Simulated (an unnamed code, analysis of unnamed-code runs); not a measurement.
# The vacancy V_H in MgH2 (P4_2/mnm) at charge 0, part 2 of 2

Aim: the structure, spin and electronic states of V_H in MgH2 (P4_2/mnm) with charge 0. The model is a cell of 72 host atoms with 1 H taken out.

unnamed code; plane-wave PAW DFT, r2SCAN; relaxation and single points of a defect supercell.

So far: Starting point; Geometry, r2SCAN.

## (2) Geometry, r2SCAN (continued)

Level of this step: plane-wave PAW DFT, r2SCAN; relaxation of all atoms of a defect supercell (unnamed code).

The steps of the relaxation:

| step | energy less that of the first step (eV) | largest force component (eV/Å) |
| --- | --- | --- |
| 1 | 0.0000 | 0.4776 |
| 2 | -0.0575 | 0.4517 |
| 3 | -0.3981 | 0.0213 |
| 4 | -0.3981 | 0.0212 |
| 5 | -0.3992 | 0.0017 |

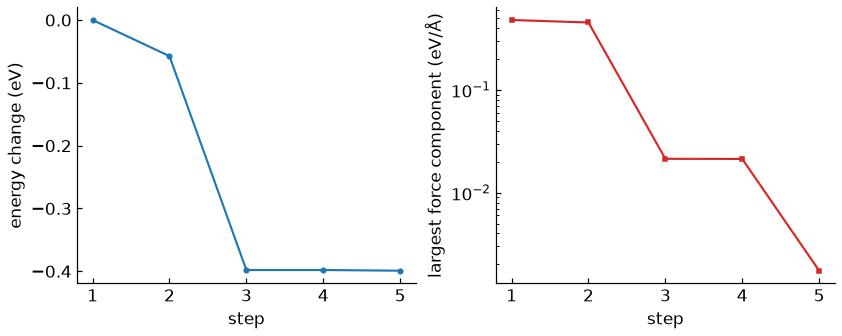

Energy and largest force along the relaxation.

The atoms that moved most (Å, from the sites as typed, ahead of the random displacement, the mean shift of all atoms taken out):

| atom | dx | dy | dz | length |
| --- | --- | --- | --- | --- |
| H47 | -0.015 | 0.016 | 0.000 | 0.022 |
| H65 | 0.007 | 0.017 | 0.000 | 0.019 |
| H12 | -0.017 | -0.007 | 0.000 | 0.019 |
| Mg67 | 0.001 | -0.001 | 0.015 | 0.015 |
| Mg61 | 0.001 | -0.001 | -0.015 | 0.015 |
| Mg7 | 0.000 | 0.013 | 0.000 | 0.013 |
| Mg60 | -0.013 | 0.000 | 0.000 | 0.013 |
| H33 | 0.003 | -0.003 | 0.010 | 0.011 |

The largest force component ends at 0.0017 eV/Å, within the tolerance of 0.01 eV/Å. The energy fell by 0.40 eV, counted from the randomly displaced start.

The atoms nearest to the centre after the run:

| atom | distance (Å) |
| --- | --- |
| Mg25 | 1.936 |
| Mg67 | 1.951 |
| Mg61 | 1.955 |
| H47 | 2.451 |
| H32 | 2.733 |
| H70 | 2.735 |
| H34 | 2.736 |
| H27 | 2.736 |
| H64 | 2.738 |
| H28 | 2.739 |
| H15 | 2.739 |
| H9 | 2.742 |

## (3) Single point on the relaxed structure

This run also reports how far each state near the gap is spread, and the spin density at the nuclei.

q0_M1.point/input.yaml reads:

```yaml
crystal:
  checkpoint: "../q0_M1.relax_smeared.run"
  host: checkpoint
basis:
  ecutwfc: 500
  xc_grid: 2
hamiltonian:
  xc: r2scan
kpoints:
  mp_grid: { grid: [1, 1, 1] }
magnetization:
  spin_polarized: true
  initial_magnetization: 1
  spin_locking: { lock_magnetization: hard }
scf:
  occupations: { method: fermi_dirac, width: 0.01 }
  max_iter: 80
output:
  forces: true
  eigenvalues: true
  charged_corrections:
    epsilon: [4.16, 4.16, 4.21]
    static_epsilon: [11.89, 11.89, 8.5]
    defect_position: [0.402304, 0.597696, 0.5]
  eigenstates: { localisation: true }
  populations: true
  efg: {}
  band_densities: [{ bands: [v1, v1] }, { bands: [c1, c1] }]
  write_density: true
  write_potential: true
  volumetric_format: npy
checkpoint:
  read: "../q0_M1.relax_smeared.run"
  write: "../q0_M1.point.run"
  compress: false
  write_wavefunctions: false
  write_every: 100000
```

Started as:

```sh
dft run input.yaml --threads 4 --pin off --max-ram 7536MiB --backend cpu --events-out ev --progress --plain --runs-dir out
```

Numbers of over 12 decimals in the logs are rounded to 6 here.

The program printed:

```text
[...]
crystal.checkpoint: the structure is that of <dir>, a `relax` run, at its step 5: its result, under r2scan at a charge of 0 e; 71 atoms read, 0 with a starting moment; crystal.structure_sha256 for this input is
[...]
Crystal: 71 atoms, lattice volume = 723.315 Å³
Basis set: ecut = 500 eV, 18333 PW (Γ), exchange–correlation on 144×144×144 points (8 copies of the dense FFT grid, shifted against one another)
Bands: 215, of which v1, the nominal top of the filled ones, is band 144 counted from 1 (143 counted from 0)
Symmetry: 1 space group operations
[...]
k-points: 1
[...]
Stability of the state it starts from, as read at its close in the collinear treatment: not read, because the mixer in use, unlike msr1, does not test its closes by its own steps (another_mixer); its run was given moments
Starting moments: Σ|m| = 1 μB on 71 of 71 sites; this step starts from the density that it was given
[...]
SCF iter   1: F=—  HF=-46999.837208 eV  |F-HF|=—  |Δ(HF+E_count)|=         —  Δρ=1.29e-6 (↑1.29e-6 ↓1.27e-6)  dr2=3.35e-8  dr2_τ=2.22e-10  dr2_m=1.26e-11  M=1.000 μB ∫|m|=1.090 μB  β_m=1.20  ethr=3.70e-11  ⟨swp⟩=3.5  Hψ=1045  notcnv=0
[...]
SCF iter   2: F=-46999.837208 eV  HF=-46999.837208 eV  |F-HF|=1.90e-8  |Δ(HF+E_count)|=   1.43e-8  Δρ=9.59e-7 (↑9.53e-7 ↓9.59e-7)  dr2=1.90e-8  dr2_τ=1.24e-10  dr2_m=1.51e-12  M=1.000 μB ∫|m|=1.090 μB  ethr=1.17e-11  ⟨swp⟩=6.0  Hψ=1607  notcnv=0
SCF 1 converged in 2 iterations: F = -46999.837208 eV  dr2 = 1.90e-8
[...]
this state was not tested for a lower state beside it, because the mixer in use, unlike msr1, does not test its closes by its own steps (another_mixer; see scf.mixing.algorithm and scf.lower_state_search)
SCF converged after 2 iterations
Magnetization: 1.0000 μB (144.0000 up, 143.0000 down)
Absolute magnetization: 1.0893 μB (∫|ρ↑−ρ↓|, with the PAW one-centre terms)
[...]
Per-site moments (μB) at R_I (Å): [(0.000875706, 0.797471), (0.000340657, 0.796475), (0.00184306, 0.799382), [... 68 left out ...]
Free energy (F): -46999.837208 eV
[...]
Internal energy: -46999.837208 eV  (E = F + TS)
E sigma→0 (E₀):  -46999.837208 eV
Fermi energy:    4.889173 (↑ 5.470929, ↓ 3.463225) eV
[...]
--- Forces (eV/Å), atoms counted from 1 ---
  atom   1  Mg    -0.00021613    -0.00027169     0.00005555
  atom   2  Mg     0.00098524    -0.00079874    -0.00029504
  [... 22 atoms left out ...]
  atom  25  Mg     0.00085370    -0.00142552    -0.00002839
  [... 1 atom left out ...]
  atom  27  H      0.00045389     0.00014179    -0.00080648
  atom  28  H      0.00014635    -0.00040118    -0.00026752
  [... 3 atoms left out ...]
  atom  32  H      0.00033637     0.00041965     0.00087446
  [... 1 atom left out ...]
  atom  34  H     -0.00009376    -0.00043867     0.00051547
  [... 12 atoms left out ...]
  atom  47  H     -0.00156933     0.00052530    -0.00000450
  [... 13 atoms left out ...]
  atom  61  Mg    -0.00028123     0.00049845    -0.00110500
  [... 2 atoms left out ...]
  atom  64  H      0.00009517     0.00005136    -0.00008345
  [... 2 atoms left out ...]
  atom  67  Mg    -0.00097199     0.00113997     0.00107987
  [... 2 atoms left out ...]
  atom  70  H      0.00047049     0.00039614    -0.00044706
  [... 1 atom left out ...]
  max |Σ_I F_I| component: 1.22e-2 eV/Å
--- PAW observables at the nuclei: V_zz in 10²¹ V/m², potentials from the cell's mean, atoms counted from 1 ---
  [... 48 lines on atoms farther from the defect left out ...]
  atom  25  Mg V_zz =    -0.916015   η = 0.3844   by run symmetry: allowed
            electrostatic potential = -1097.987856 V   contact ρ = 7782.647182 e/Å³   contact ρ_s (e/Å³): all electrons +0.702732, valence +0.692613
  [... 2 lines on atoms farther from the defect left out ...]
  atom  27  H  V_zz =    -0.545645   η = 0.5952   by run symmetry: allowed
[...]
atom  28  H  V_zz =    -0.545721   η = 0.5958   by run symmetry: allowed
[...]
atom  32  H  V_zz =    -0.545575   η = 0.5954   by run symmetry: allowed
[...]
atom  34  H  V_zz =    -0.545773   η = 0.5951   by run symmetry: allowed
[...]
atom  47  H  V_zz =    -0.515974   η = 0.3872   by run symmetry: allowed
[...]
atom  61  Mg V_zz =    +0.855356   η = 0.4473   by run symmetry: allowed
[...]
atom  64  H  V_zz =    -0.537578   η = 0.5848   by run symmetry: allowed
[...]
atom  67  Mg V_zz =    +0.855656   η = 0.4463   by run symmetry: allowed
[...]
atom  70  H  V_zz =    -0.537598   η = 0.5852   by run symmetry: allowed
[...]
--- Band table (eV) ---
[...]
--- Löwdin populations: 71 sites ---
  site symbol       q [e]    m [muB]
     0     Mg      8.5175     0.0030
     1     Mg      8.5158     0.0003
  [... 22 atoms left out ...]
    24     Mg      8.6441     0.1485
  [... 1 atom left out ...]
    26      H      1.7064     0.0121
    27      H      1.7064     0.0121
  [... 3 atoms left out ...]
    31      H      1.7064     0.0121
  [... 1 atom left out ...]
    33      H      1.7064     0.0121
  [... 12 atoms left out ...]
    46      H      1.7038     0.0381
  [... 13 atoms left out ...]
    60     Mg      8.6491     0.1454
  [... 2 atoms left out ...]
    63      H      1.7061     0.0123
  [... 2 atoms left out ...]
    66     Mg      8.6490     0.1453
  [... 2 atoms left out ...]
    69      H      1.7061     0.0123
  [... 1 atom left out ...]
  spilling = 0.006440 (of n_electrons = 287.000000)
--- Band densities, each state counted as filled ---
  window                                       electrons  max residual (eV)  cut levels
  bands: [v1, v1]                    1.000000 + 1.000000             1.1e-4           0
  bands: [c1, c1]                    1.000000 + 1.000000             3.0e-5           0
```

Run time: 24 s. Hardware: 4 threads of Arm Neoverse V2, shared host; peak memory 1.5 GiB; 94 s of CPU time.

From eigenstates.tsv, first k-point; energies on the run's zero. The participation number counts the atoms that a state is spread over, of 71; bands count from 0.

| spin | band | energy (eV) | occupation | participation | largest share on | share |
| --- | --- | --- | --- | --- | --- | --- |
| down | 137 | 1.205 | 1.00 | 17.3 | H65 | 0.12 |
| down | 138 | 1.208 | 1.00 | 17.1 | H59 | 0.11 |
| down | 139 | 1.208 | 1.00 | 16.9 | H68 | 0.09 |
| down | 140 | 1.209 | 1.00 | 16.4 | H10 | 0.15 |
| down | 141 | 1.209 | 1.00 | 17.0 | H47 | 0.15 |
| down | 142 | 1.227 | 1.00 | 46.0 | H45 | 0.06 |
| down | 143 | 5.693 | 0.00 | 15.3 | Mg25 | 0.13 |
| down | 144 | 6.877 | 0.00 | 58.6 | H47 | 0.02 |
| down | 145 | 7.414 | 0.00 | 59.8 | Mg2 | 0.03 |
| down | 146 | 7.517 | 0.00 | 48.7 | Mg19 | 0.03 |
| down | 147 | 7.533 | 0.00 | 62.2 | Mg2 | 0.03 |
| up | 138 | 1.185 | 1.00 | 16.9 | H68 | 0.08 |
| up | 139 | 1.191 | 1.00 | 14.1 | H38 | 0.13 |
| up | 140 | 1.192 | 1.00 | 18.7 | H10 | 0.10 |
| up | 141 | 1.200 | 1.00 | 16.8 | H18 | 0.08 |
| up | 142 | 1.213 | 1.00 | 38.5 | H45 | 0.06 |
| up | 143 | 4.085 | 1.00 | 10.6 | Mg25 | 0.17 |
| up | 144 | 6.856 | 0.00 | 58.9 | H9 | 0.02 |
| up | 145 | 7.391 | 0.00 | 65.6 | Mg55 | 0.02 |
| up | 146 | 7.492 | 0.00 | 44.3 | Mg67 | 0.06 |
| up | 147 | 7.507 | 0.00 | 55.3 | Mg42 | 0.04 |
| up | 148 | 7.513 | 0.00 | 49.0 | Mg30 | 0.03 |

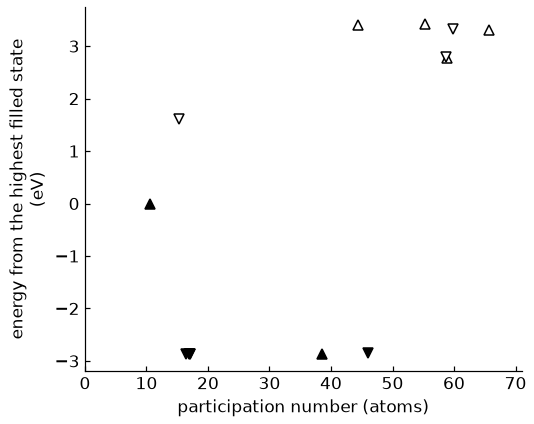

States next to the filling edge at the first k-point: energy against spread. Filled marks are occupied, open marks empty; triangles up and down are the spins.

Under r2SCAN at the zone centre alone, the highest filled state is spin up, spread over 11 of 71 atoms, and the lowest empty one, 1.61 eV above it, is spin down, spread over 15 of 71 atoms.

Valence electrons by atom (Löwdin), nearest atoms first, with the excess over far atoms of the same element, which can also hold differences between inequivalent host sites (the log counts sites from 0):

| atom | distance from the centre (Å) | electrons | excess |
| --- | --- | --- | --- |
| Mg25 | 1.94 | 8.644 | 0.127 |
| Mg67 | 1.95 | 8.649 | 0.132 |
| Mg61 | 1.95 | 8.649 | 0.132 |
| H47 | 2.45 | 1.704 | -0.006 |
| H32 | 2.73 | 1.706 | -0.003 |
| H70 | 2.74 | 1.706 | -0.004 |
| H34 | 2.74 | 1.706 | -0.003 |
| H27 | 2.74 | 1.706 | -0.003 |

The atoms' spheres hold 0.21 of the 1 μB, none over 0.03 μB.

Contact couplings A = (2/3) μ0 ge μB gN μN ρs / (2S h), for each element's most abundant magnetic isotope:

| atom | isotope | distance from the centre (Å) | contact spin density (e/Å³) | A (MHz) |
| --- | --- | --- | --- | --- |
| H47 | 1H | 2.45 | 0.0597 | 39.5 |
| Mg61 | 25Mg | 1.95 | 0.835 | -33.9 |
| Mg67 | 25Mg | 1.95 | 0.834 | -33.8 |
| Mg25 | 25Mg | 1.94 | 0.703 | -28.5 |
| H27 | 1H | 2.74 | 0.0317 | 21.0 |
| H28 | 1H | 2.74 | 0.0317 | 21.0 |
| H34 | 1H | 2.74 | 0.0317 | 21.0 |
| H32 | 1H | 2.73 | 0.0316 | 21.0 |
| H9 | 1H | 2.74 | 0.0303 | 20.1 |
| H15 | 1H | 2.74 | 0.0303 | 20.1 |

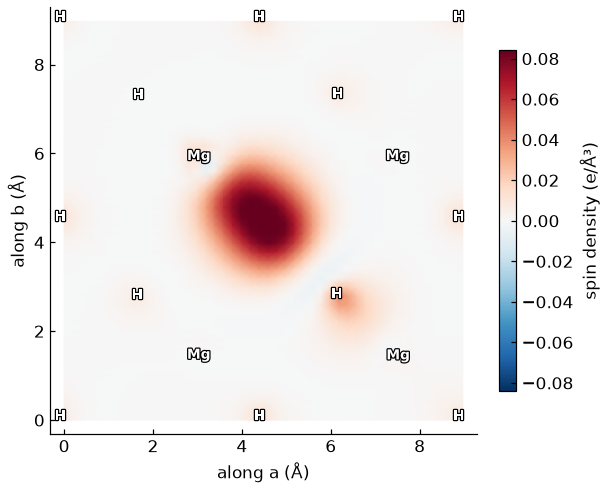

Spin density in the ab plane at fractional z = 0.500, through the centre, with atoms of Mg and H within 0.45 Å of it.

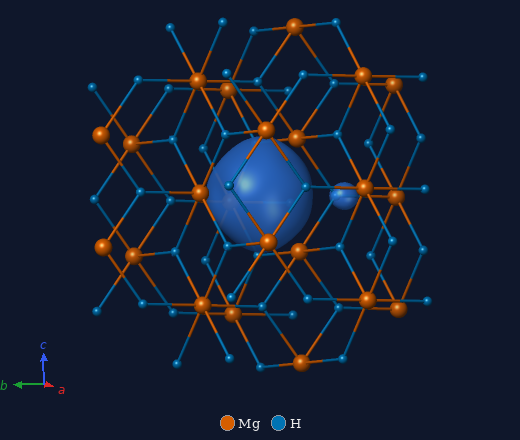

Surface of spin density = 0.021 e/Å³, which holds about 50 % of the integral of its size. Atoms within 5.5 Å of the centre are drawn.

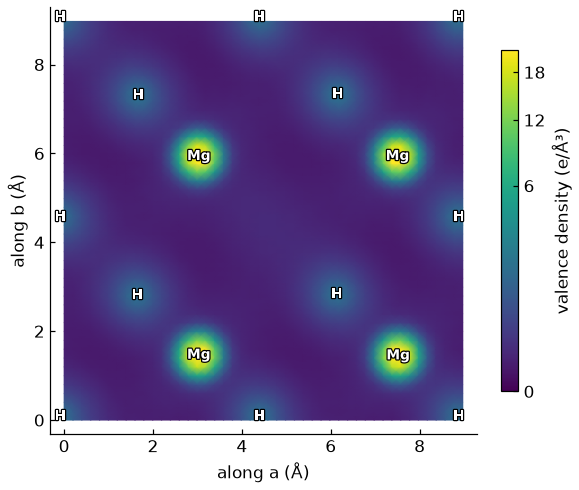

Valence density in the ab plane at fractional z = 0.500, through the centre, with atoms of Mg and H within 0.45 Å of it. It is the smooth field of the valence electrons, not physical close to the nuclei. The colour scale is stretched toward low values.

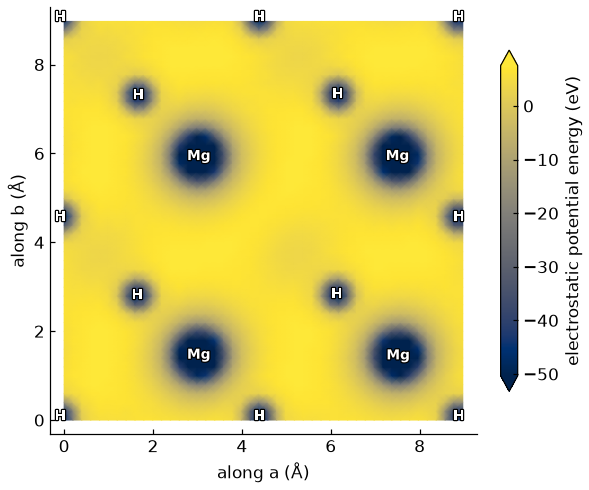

Electrostatic potential energy in the ab plane at fractional z = 0.500, through the centre, with atoms of Mg and H within 0.45 Å of it. With pseudopotentials it is smooth inside the atoms' cores, unlike the true potential.

From the caveats of place-levels on the r2SCAN run of this state at the zone centre alone, each cut to its opening words:

- charge 0 (1 μB): its only k-point is the zone centre, where a defect's energies can be off by tenths of an eV or more
- charge 0 (1 μB): flagged: stability check not made

## (4) Summary of results

```yaml
charge: 0
total_moment: 1.00 μB, locked in the input
energy_gained_in_the_first_finished_relaxation_of_this_state_as_set_up: 0.40 eV, from the randomly displaced start
largest_displacement_from_the_ideal_sites: 0.02 Å
atoms_nearest_to_the_centre: Mg 1.94, Mg 1.95, Mg 1.95, H 2.45, H 2.73, H 2.74, H 2.74, H 2.74, H 2.74, H 2.74, H 2.74, H 2.74 Å
highest_filled_state_at_the_first_k_point: spin up, spread over 11 of 71 atoms
lowest_empty_state_at_the_first_k_point: 1.61 eV above it, spin down, spread over 15 of 71 atoms
largest_contact_hyperfine_coupling: 40 MHz (1H, H47)
```

At charge 0 the cell relaxes by 0.40 eV from its start (a figure that depends in part on that start) in its first finished relaxation; after the last one (r2SCAN) atoms stand up to 0.02 Å from the ideal sites; at the first k-point the highest filled state is spread over 11 of 71 atoms and the lowest empty one lies 1.61 eV above it. place-levels (r2SCAN) holds charge 0 at 1 μB, and puts (+1/0) at 2.88 eV above the valence top, with a gap of 4.37 eV. The energy fell by 0.399 eV from the randomly displaced start; against the sites as typed, H47 ends farthest off, by 0.02 Å, once the mean shift is taken out. Keep in mind: sampling at the zone centre alone can move energies of charged and open-shell states by tenths of an eV or more in cells of this size; the images are only 9.0 Å apart; r2SCAN makes the gap too small and tends to spread out bound carriers.

[Logs are printed without paths, hosts, clocks, repeated set-up lines and the standing remarks that a program may print on its own settings, such as how far it seeks lower states.]

[Hosts, paths, dates, database ids (printed as entryN), source tags and the programs' standing remarks are cut or masked in the printed files.]

[A defect's name tells the site on which it was built; relaxed atoms can leave that site.]

[For some hosts the program warned that the k-mesh of the response run may be too coarse for force constants and the static dielectric constant; such warnings are not shown here.]
